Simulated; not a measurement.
Here is a crystal structure:

```cif
data_structure
_symmetry_space_group_name_H-M 'P 1'
_symmetry_Int_Tables_number 1
_cell_length_a 3.2099
_cell_length_b 3.2099
_cell_length_c 12.9368
_cell_angle_alpha 90.000
_cell_angle_beta 90.000
_cell_angle_gamma 90.000
_cell_volume 133.30
loop_
_atom_site_label
_atom_site_type_symbol
_atom_site_fract_x
_atom_site_fract_y
_atom_site_fract_z
_atom_site_occupancy
Sn1 Sn 0.00000 0.00000 0.36238 1
Sn2 Sn 0.50000 0.50000 0.13762 1
Cu1 Cu 0.00000 0.00000 0.00000 1
Sn3 Sn 0.50000 0.50000 0.86238 1
Sn4 Sn 0.00000 0.00000 0.63762 1
Cu2 Cu 0.50000 0.50000 0.50000 1
```

Question: Give a crystallographic description of this input.

Answer: The structure is one of CuSn$_{2}$. Symmetry: I4/mmm (No. 139), body-centred tetragonal lattice. With Z = 2, the cell contains 2 Cu, 4 Sn. The numbers of neighbours within bonding distance are Cu 12 and Sn 8.

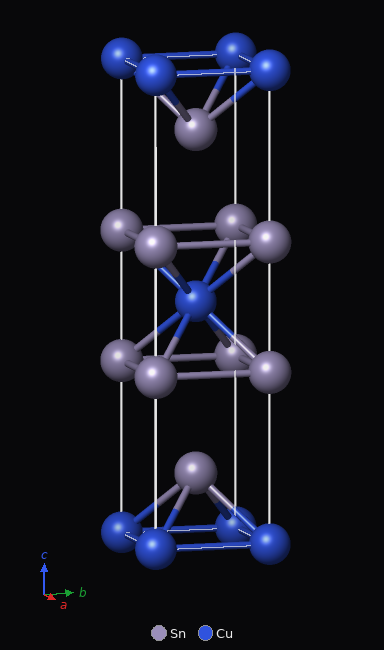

The figure gives a ball-and-stick picture of the atoms, viewed slightly off an axis. The frame is the conventional unit cell; atoms at its boundary are shown with their periodic copies.

The starting point was a structure as deposited in the Crystallography Open Database, with elements exchanged, so it need not be a known form of the compound. Relaxation method: DFT PBE, scalar-relativistic, plane waves, PAW.

Cost: the PBE cell relaxation behind this (3 atoms in its input) took 2.9 min on one thread of Arm Neoverse V2, with a peak memory of 0.91 GiB. The command was `dft run input.yaml --threads 1 --pin off --max-ram 2560MiB --backend cpu --events-out ev --progress --plain --runs-dir out`. The host was shared, so the time is rough. The program was a development build.
